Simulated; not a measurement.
Single-point calculation, with input and output: Ge$_{2}$Si$_{13}$

- system: Ge$_{2}$Si$_{13}$ (defect cell, 15 atoms in the cell)
- method: DFT PBE, scalar-relativistic, plane waves, PAW, PAW set soft_1, no spin polarisation

The structure derives from a Materials Project entry. Figures and captions count atoms from 1; the log counts them from 0 in places.

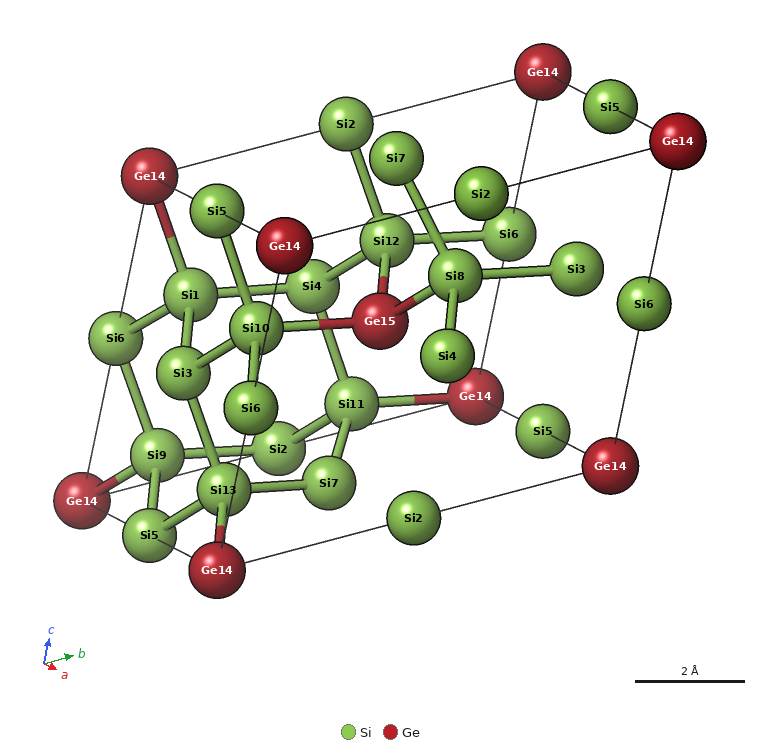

**Figure 1.** The input geometry (ball-and-stick view of the cell of the calculation, seen slightly off an axis; atoms are numbered from 1 in the order of the input). An atom can appear more than once, as a periodic image.

## Input file
```yaml
crystal:
  lattice:
    - [-5.5004980758, 5.5004980758, 0.0]
    - [0.0, 5.5004980758, -5.5004980758]
    - [-5.5004980758, 0.0, -5.5004980758]
  atoms:
    - { symbol: Si, position: [0.1264522033, 0.1264522033, 0.6206433901] }
    - { symbol: Si, position: [0.0, 0.5, 0.0] }
    - { symbol: Si, position: [0.5, 0.0, 0.5] }
    - { symbol: Si, position: [0.0, 0.5, 0.5] }
    - { symbol: Si, position: [0.5, 0.0, 0.0] }
    - { symbol: Si, position: [0.0, 0.0, 0.5] }
    - { symbol: Si, position: [0.4666448444, 0.4666448444, 0.0047284722] }
    - { symbol: Si, position: [0.6264522033, 0.6264522033, 0.6264522033] }
    - { symbol: Si, position: [0.1264522033, 0.1264522033, 0.1264522033] }
    - { symbol: Si, position: [0.6264522033, 0.1206433901, 0.6264522033] }
    - { symbol: Si, position: [0.1264522033, 0.6206433901, 0.1264522033] }
    - { symbol: Si, position: [0.1206433901, 0.6264522033, 0.6264522033] }
    - { symbol: Si, position: [0.6206433901, 0.1264522033, 0.1264522033] }
    - { symbol: Ge, position: [0.0, 0.0, 0.0] }
    - { symbol: Ge, position: [0.5, 0.5, 0.5] }
basis:
  ecutwfc: 420
kpoints:
  mp_grid: { grid: [4, 4, 4] }
hamiltonian:
  xc: pbe
  pseudopotentials: { kind: paw, paw: { folder: soft_1 } }
scf:
  occupations: { method: gaussian, width: 0.05 }
output:
  forces: true
  stress: true
  eigenvalues: true
  write_density: true
  write_potential: true
  elf: true
  volumetric_format: npy
```

Machine: 4 threads of Arm Neoverse V2, 24 GiB of memory available, shared host.

Launch command:
```bash
dft run input.yaml --threads 4 --pin off --max-ram 8192MiB --backend cpu --events-out ev --progress --plain --runs-dir out
```

## Output
```
Engine: dft, aarch64-unknown-linux-gnu
Pseudopotentials: kind: paw
Pseudopotential: Si, paw, valence charge 4, recommended cutoff 420 eV (normal), [file]
Pseudopotential: Ge, paw, valence charge 14, recommended cutoff 420 eV (normal), [file]
Functional definition: PBE
  parameter kappa = 0.804
  parameter beta = 0.06672455060314922
  exchange = pbe_x(kappa = kappa, mu = beta*pi^2/3)
  correlation = pbe_c(beta = beta)
Crystal: 15 atoms, lattice volume = 332.840 Å³
Basis set: ecut = 420 eV, 6423 PW (Γ), exchange–correlation on 108×108×108 points (8 copies of the dense FFT grid, shifted against one another)
Bands: 55, of which v1, the nominal top of the filled ones, is band 40 counted from 1 (39 counted from 0)
Symmetry: 2 space group operations
Space group: Cm (ITA 8), of the structure as read, at distance tolerance 6.9e-5 Å
k-points: 24 of 64 (time reversal used)
Non-local potential: Si, projectors of the file, l = 0: 2, l = 1: 2, l = 2: 1
Non-local potential: Ge, projectors of the file, l = 0: 2, l = 1: 2, l = 2: 3, l = 3: 1
PAW form: soft (Blöchl's): semilocal exchange-correlation on the pseudo side does not see the compensation charge
PAW one-centre angular grid: Si, 110 points (default); XC on 64 Gauss nodes
PAW one-centre angular grid: Ge, 590 points (default); XC on 64 Gauss nodes
Initial density: superposition of atomic densities (chi_scale 0.1, normalization cell, long waves kept (reshape's long-wave potential 0.01 eV rms))
Initial wavefunctions: pseudopotential atomic-orbital guess
Functional: x = pbe(κ = 0.804, μ = 0.2195149727645171), c = pbe(β = 0.06672455060314922)
SCF iter   1: F=—  HF=-16853.486291 eV  |F-HF|=—  |Δ(HF+E_count)|=         —  Δρ=4.16e-2  dr2=6.06e0  ethr=3.10e-3  ⟨swp⟩=9.2  Hψ=7138  notcnv=0  defer=17
preconditioner: auto → Kerker (q_TF=auto, 2.151 Å⁻¹)  [metal: Δε(μ)=0.043 eV  Ē_g=7.686 eV  σ=0.050 eV  W_gap=0.45  n_scr=58 (ndim 8)  ℏωp=15.8 eV  f_vac=0.000  D(μ)=2.14/eV (n_scr^D=8)]
SCF iter   2: F=—  HF=-16852.635508 eV  |F-HF|=—  |Δ(HF+E_count)|=   8.51e-1  Δρ=2.55e-2  dr2=2.39e0  ethr=3.10e-3  ⟨swp⟩=2.0  Hψ=1689  notcnv=0  defer=142
preconditioner: auto → Resta (q_TF=auto, 2.151 Å⁻¹)  ε∞=5.3  [insulator: Δε(μ)=0.065 eV  Ē_g=7.643 eV  σ=0.050 eV  W_gap=0.54  n_scr=58 (ndim 8)  ℏωp=15.8 eV  f_vac=0.000  D(μ)=2.51/eV (n_scr^D=14)  ε∞_Penn≈5.3]
SCF iter   3: F=—  HF=-16852.145698 eV  |F-HF|=—  |Δ(HF+E_count)|=   4.90e-1  Δρ=3.61e-3  dr2=6.35e-2  ethr=2.99e-3  ⟨swp⟩=3.1  Hψ=2234  notcnv=0  defer=150
SCF iter   4: F=—  HF=-16852.124037 eV  |F-HF|=—  |Δ(HF+E_count)|=   2.17e-2  Δρ=2.10e-3  dr2=1.96e-2  ethr=7.94e-5  ⟨swp⟩=2.6  Hψ=2722  notcnv=0  defer=185
SCF iter   5: F=—  HF=-16852.133969 eV  |F-HF|=—  |Δ(HF+E_count)|=   9.93e-3  Δρ=6.30e-4  dr2=2.55e-3  ethr=2.45e-5  ⟨swp⟩=2.0  Hψ=2055  notcnv=0  defer=185
SCF iter   6: F=—  HF=-16852.135888 eV  |F-HF|=—  |Δ(HF+E_count)|=   1.92e-3  Δρ=1.57e-4  dr2=1.72e-4  ethr=3.19e-6  ⟨swp⟩=2.0  Hψ=1856  notcnv=0  defer=185
SCF iter   7: F=—  HF=-16852.136015 eV  |F-HF|=—  |Δ(HF+E_count)|=   1.28e-4  Δρ=5.51e-5  dr2=1.82e-5  ethr=2.15e-7  ⟨swp⟩=2.0  Hψ=2097  notcnv=0  defer=185
SCF iter   8: F=—  HF=-16852.135985 eV  |F-HF|=—  |Δ(HF+E_count)|=   3.03e-5  Δρ=1.86e-5  dr2=1.86e-6  ethr=2.28e-8  ⟨swp⟩=2.0  Hψ=2109  notcnv=0  defer=185
SCF iter   9: F=—  HF=-16852.135986 eV  |F-HF|=—  |Δ(HF+E_count)|=   9.95e-7  Δρ=8.44e-6  dr2=3.40e-7  ethr=2.32e-9  ⟨swp⟩=2.0  Hψ=2101  notcnv=0  defer=185
SCF iter  10: F=-16852.135986 eV  HF=-16852.135986 eV  |F-HF|=3.07e-8  |Δ(HF+E_count)|=   3.04e-7  Δρ=2.86e-6  dr2=4.46e-8  ethr=1.25e-10  ⟨swp⟩=22.6  Hψ=12151  notcnv=0
SCF 1 converged in 10 iterations: F = -16852.135986 eV  dr2 = 4.46e-8
  greatest PAW one-centre occupation: 0.998 electrons in one spin orbital (limit 2), on the Ge atom at site 14 (counted from 0), in its partial waves of l = 2
```

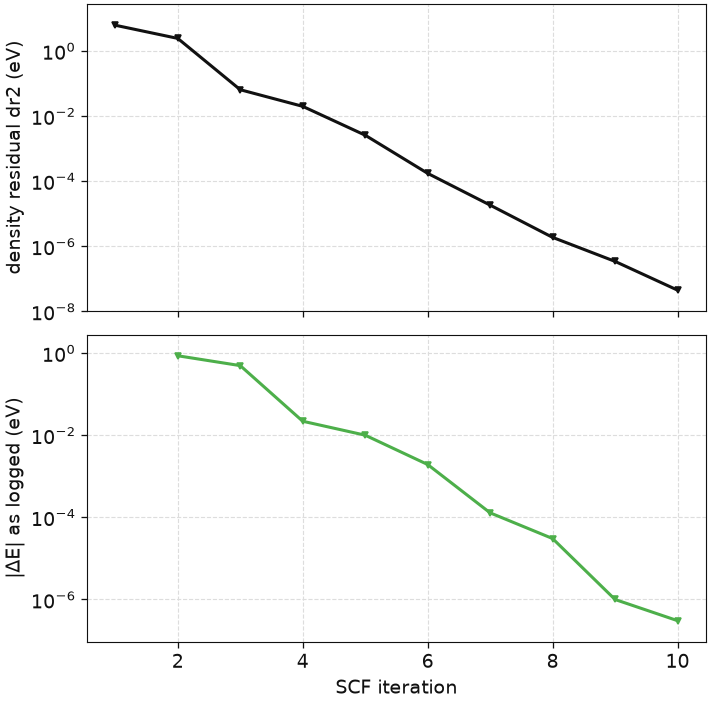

**Figure 2.** Convergence of the self-consistent field: density residual dr2 and size of the energy change against the SCF iteration. The residual falls at every step.

```
SCF converged after 10 iterations
Free energy (F): -16852.135986 eV
Harris-Foulkes:  -16852.135986 eV  (|F-HF|=3.07e-8)
Internal energy: -16852.131267 eV  (E = F + TS)
E sigma→0 (E₀):  -16852.133627 eV
Entropy (-TS):   -0.004720 eV (-0.315 meV/atom)
Fermi energy:    6.214458 eV
--- Per-component energies (eV) ---
  E_band       = -333.496442
  E_kinetic    = 702.430284
  E_local      = -6098.313408  (includes V_loc(G=0)·N_el)
  E_nonlocal   = 729.237897
  E_hartree    = 2837.764717
  E_xc         = -871.176461
  E_vxc        = -742.584567  (∫ρ·V_xc dr)
  E_paw        = -10674.165440  (= ΣΔE_a)
  E_vpaw       = -599.799235  (= ΣTr[D̂ρ^β])
  E_aug_tail   = 0.000552  (compensation charges beyond the density's cutoff)
  E_ewald      = -3477.909408
  E_smearing   = -0.004720  (= −TS)
  E_closure    = -0.000000  (closes the sum)
  Σ components = -16852.135986   (vs F -16852.135986, Δ=0.00e0)
--- Forces (eV/Å), atoms counted from 1 ---
  atom   1  Si     0.05609729     0.02041134     0.05609729
  atom   2  Si     0.10806761    -0.14433562    -0.19990891
  atom   3  Si    -0.04224196    -0.09494189    -0.12168579
  atom   4  Si    -0.12168579    -0.09494189    -0.04224196
  atom   5  Si    -0.19990891    -0.14433562     0.10806761
  atom   6  Si     0.01387134    -0.00108871     0.01387134
  atom   7  Si     0.46344122     2.43539935     0.46344122
  atom   8  Si    -0.25233715    -0.37464923    -0.25233715
  atom   9  Si    -0.06799735     0.08228831    -0.06799735
  atom  10  Si    -0.10480755    -0.06308781     0.06287032
  atom  11  Si     0.89061475    -1.06607850    -1.11845706
  atom  12  Si     0.06287032    -0.06308781    -0.10480755
  atom  13  Si    -1.11845706    -1.06607850     0.89061475
  atom  14  Ge     0.02050176     0.25382837     0.02050176
  atom  15  Ge     0.29197996     0.32067219     0.29197996
  max |Σ_I F_I| component: 2.60e-5 eV/Å
--- Stress (GPa, compression-positive) ---
       -0.027962      -0.494658      -1.352449
       -0.494658      -0.470348      -0.494658
       -1.352449      -0.494658      -0.027962
  P = ⅓ Tr σ = -0.1754 GPa (-1.754 kbar)
--- Band table (eV; the first three rows and the last of 24) ---
  k-point 0: bands = ["-18.6329", "-18.6272", "-18.6222", "-18.6038", "-18.6027", "-18.5618", "-18.5491", "-18.5481", "-18.4968", "-18.4959", "-6.1787", "-4.3056", "-3.9850", "-3.9760", "-3.5353", "-2.6511", "-2.2945", "-2.2009", "-2.0282", "-2.0116", "-1.6371", "-1.0750", "-0.9122", "-0.8301", "2.6143", "2.7056", "2.8249", "2.8476", "3.0594", "3.1413", "3.2452", "4.0993", "4.2679", "4.3557", "4.4848", "4.6328", "5.0781", "5.1236", "5.1578", "6.0648", "6.3351", "6.5885", "6.6783", "6.7091", "6.8086", "6.9403", "7.1413", "7.2484", "7.3263", "7.3443", "7.4494", "7.9806", "8.3568", "8.4378", "8.5142"]
  k-point 1: bands = ["-18.6329", "-18.6272", "-18.6222", "-18.6038", "-18.6027", "-18.5618", "-18.5491", "-18.5481", "-18.4968", "-18.4959", "-5.9930", "-4.7088", "-3.9357", "-3.8900", "-3.7170", "-2.9731", "-2.9510", "-2.5669", "-1.3883", "-1.2678", "-1.1760", "-0.6746", "-0.6502", "-0.2371", "2.2730", "2.3234", "2.3860", "2.8654", "3.0501", "3.1432", "3.3118", "3.3981", "3.4094", "3.7136", "3.9130", "4.2351", "4.4556", "4.9638", "4.9884", "6.0599", "6.4227", "6.8233", "6.8736", "6.9581", "7.1993", "7.2905", "7.4800", "7.8448", "7.8994", "8.0064", "8.1020", "8.1514", "8.8727", "8.8841", "9.0287"]
  k-point 2: bands = ["-18.6329", "-18.6272", "-18.6222", "-18.6038", "-18.6027", "-18.5618", "-18.5491", "-18.5481", "-18.4968", "-18.4959", "-5.5016", "-5.4122", "-3.9295", "-3.7008", "-3.6084", "-3.4145", "-3.4047", "-2.5905", "-1.0808", "-0.8484", "-0.7551", "-0.3340", "-0.2894", "1.2108", "1.5608", "2.0410", "2.0614", "2.1223", "2.3465", "2.3526", "3.2619", "3.4033", "3.4991", "3.5360", "3.6745", "3.8703", "4.1896", "4.9158", "4.9289", "5.1395", "6.6891", "6.7645", "7.0368", "7.2218", "7.2548", "7.2614", "7.4469", "7.7732", "7.8950", "9.1454", "9.1629", "9.7886", "9.8893", "9.9879", "9.9964"]
  k-point 23: bands = ["-18.6329", "-18.6272", "-18.6222", "-18.6038", "-18.6027", "-18.5618", "-18.5491", "-18.5481", "-18.4968", "-18.4959", "-5.6681", "-5.1572", "-3.8476", "-3.7622", "-3.6542", "-3.6519", "-3.4705", "-2.2471", "-1.0273", "-0.8358", "-0.7859", "-0.5446", "-0.3444", "1.2627", "1.7845", "2.0049", "2.1327", "2.1395", "2.3660", "2.4263", "3.0881", "3.3361", "3.3800", "3.5597", "3.6015", "4.1180", "4.1895", "4.5766", "4.8488", "5.3647", "6.6735", "6.9045", "6.9868", "7.0848", "7.2548", "7.3523", "7.4588", "7.6982", "7.6985", "8.9022", "9.1637", "9.8339", "9.9447", "10.0971", "10.3180"]
```

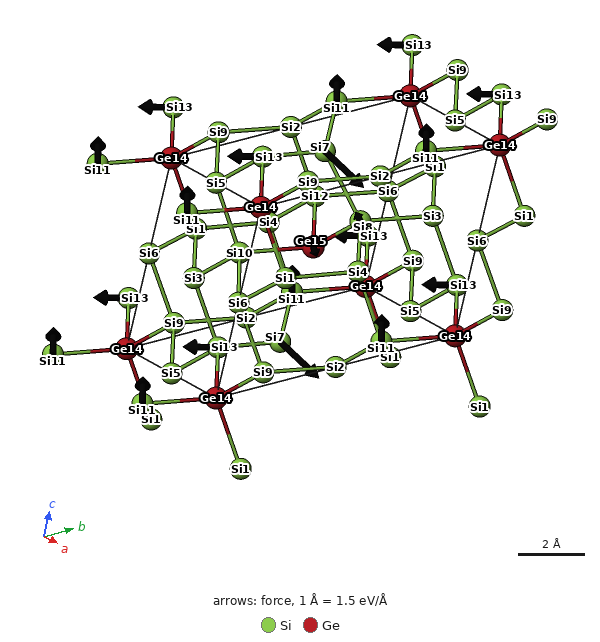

**Figure 3.** Forces on the atoms as black arrows (ball-and-stick view of the cell of the calculation, seen slightly off an axis; bonded neighbours outside the cell are drawn too; atoms are numbered from 1 in the order of the input); the smallest are left out. The largest act on Si7 (2.52 eV/Å); Si11, Si13 (1.78 eV/Å). The geometry is not a stationary point of this energy.

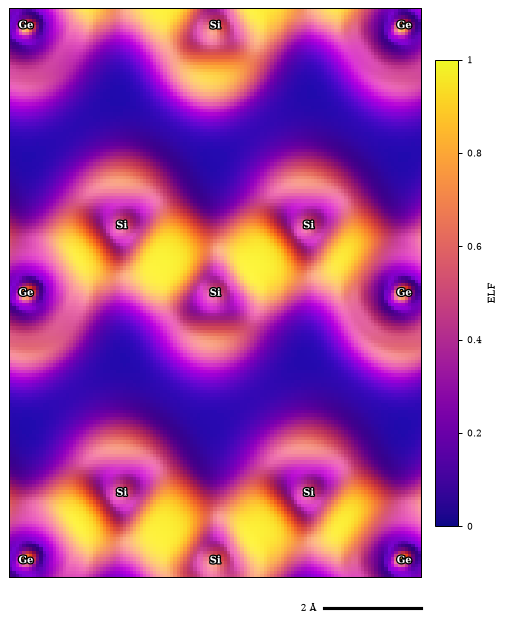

**Figure 4.** Electron localisation function on the (011̄) plane of the calculation cell. Atoms in the plane: Si and Ge. Si–Ge (2.41 Å): the ELF peaks at about 0.90 between the atoms (localised, shared-pair bonding). The strong features right at Ge lie inside the PAW spheres (semicore, d or f shells) and say nothing about bonding. The fields are those of the smooth PAW valence density.

## Summary

```csv
quantity,value
outcome,converged
electrons treated,80
free energy,−16852.1360 eV
Fermi energy,6.214 eV
gap on the k-point mesh,0.05 eV
pressure,−0.18 GPa
largest force (length of the vector),2.522 eV/Å
wall time,14 s (CPU time 55 s)
peak memory,0.92 GiB
```
